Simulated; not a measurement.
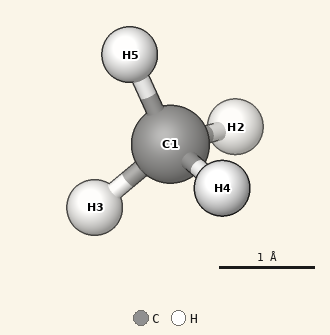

Fig. 1: The structure as given in the input (ball-and-stick view, seen at a tilt; atoms are numbered from 1 in the order of the input). Bond lengths as drawn: C–H 1.09 Å.

Run report: CH$_{4}$, single-point calculation

System: CH$_{4}$.
Method: RKS BLYP-D4/def2-TZVPP.

The geometry comes from this level: PBE0-D4/def2-TZVP.

**Input**
```yaml
crystal:
  periodic: [false, false, false]
  atoms:
    - {symbol: C, position_ang: [-0.063441, -0.406139, 1.911454]}
    - {symbol: H, position_ang: [0.115141, 0.569539, 1.460550]}
    - {symbol: H, position_ang: [0.717189, -1.099085, 1.598995]}
    - {symbol: H, position_ang: [-0.052379, -0.312150, 2.996934]}
    - {symbol: H, position_ang: [-1.033745, -0.783001, 1.589466]}
basis:
  gaussian: {orbitals: def2-TZVPP}
hamiltonian: {xc: {name: BLYP}, dispersion: d4}
```

Machine: 4 threads of Intel Xeon @ 2.50GHz, 180 GiB of memory available, shared host.

Launch command:
```bash
dft run in.yaml --threads 4 --pin off --events-out ev --progress --plain --max-ram 9574MiB
```

**Log**
```
Functional definition: BLYP
  name "BLYP"
  cite "Becke, Phys. Rev. A 38, 3098 (1988) doi:10.1103/PhysRevA.38.3098"
  cite "Lee, Yang & Parr, Phys. Rev. B 37, 785 (1988) doi:10.1103/PhysRevB.37.785"
  parameter beta = 0.0042
  parameter a = 0.04918
  parameter b = 0.132
  parameter c = 0.2533
  parameter d = 0.349
  exchange = b88_x(beta = beta)
  correlation = lyp_c(a = a, b = b, c = c, d = d)
416 factors; their error is unknown
mean field evaluation 1: about -1093.9018 eV, gradient 6.0e1 eV
mean field evaluation 2: about -1084.1317 eV, gradient 7.8e1 eV
mean field evaluation 4: about -1102.1181 eV, gradient 3.0e-1 eV
mean field evaluation 8: about -1102.1048 eV, gradient 1.9e-3 eV
mean field -1102.10477220 eV, -40.5016033449 hartree, gradient 1.7e-5 eV, S^2 0.000000; 0 other end points of the search recorded, 0 dependent functions left out
reference -1102.10502495 eV, -40.5016126333 hartree; 5, 5 occupied and 82, 82 virtual orbitals, 416 factors
Total energy: -1102.16214109 eV, -40.5037116128 hartree
```

**Summary**

- outcome: converged
- total energy: −1102.1621 eV
- mean-field energy: −1102.1050 eV
- dispersion energy: −0.0571 eV
- SCF solution under orbital rotations: stable
- wall time: 0.56 s (CPU time 1.2 s)
- peak memory: 0.56 GiB
